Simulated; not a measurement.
In doubt: masses and optical values from hybrid runs of this build are listed as unsure, which bears on the screening that GW takes from such a start.

Two G0W0 runs on GeS (Pnma).

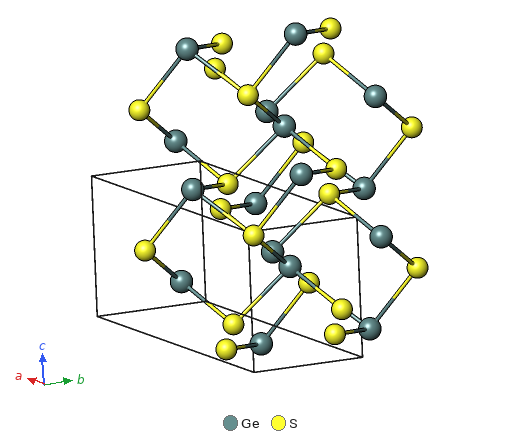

The structure (germanium teal, sulfur yellow). 1×2×2 cells are drawn. Some periodic images of atoms are drawn too.

```xyz
8
Lattice="10.4810 0.0000 0.0000 0.0000 3.6460 0.0000 0.0000 0.0000 4.2990" Properties=species:S:1:pos:R:3 pbc="T T T"
Ge    1.2797    0.9115    0.5490
Ge    3.9608    2.7345    2.6985
Ge    6.5202    0.9115    1.6005
Ge    9.2013    2.7345    3.7500
S     8.9036    0.9115    2.1594
S     6.8179    2.7345    0.0099
S     3.6631    0.9115    4.2891
S     1.5774    2.7345    2.1396
```

The cell and positions come from the Crystallography Open Database and are kept as given unless a step says otherwise. PAW set soft_2, made with PBE.

The first (start HSE06, 2×4×4 mesh, 1055 empty bands, screening to 200 eV; 1 × NVIDIA H100 80GB HBM3 (shared by 6 runs) with 2 threads of AMD EPYC 7R13 (Zen 3), shared host) gave, on its mesh: starting gap 1.71 eV, G0W0 gap 1.86 eV, RPA ε∞ (mean) 9.62, 4.4 min.

The second gave: starting gap 2.38 eV, G0W0 gap 2.02 eV, RPA ε∞ (mean) 8.25, 4.6 min.

Q: What was changed in the input? Choose among start, files, mesh, bands and cutoff, frequency model or another key.

Changed: start from HSE06 to PBE0. A jump of this size in the start, with ε∞ moving the other way, marks another functional. Other changes could give like numbers; this is the one that was made.

Limits: not at the basis limit; no spin-orbit coupling; coarse k mesh.

[Paths, hosts, dates, memory and timing lines, banners, echoed tables and standing remarks are left out of the program output.]

[Logs are printed without paths, hosts, clocks, repeated set-up lines and the standing remarks that a program may print on its own settings, such as how far it seeks lower states.]

[Runs of the session that timed out or met a known fault of the program may be left out.]

[Cells called generated may have been cut or substituted from an entry of the Crystallography Open Database or the Materials Project.]

[Hosts, paths, dates, database ids (printed as entryN), source tags and the programs' standing remarks are cut or masked in the printed files.]
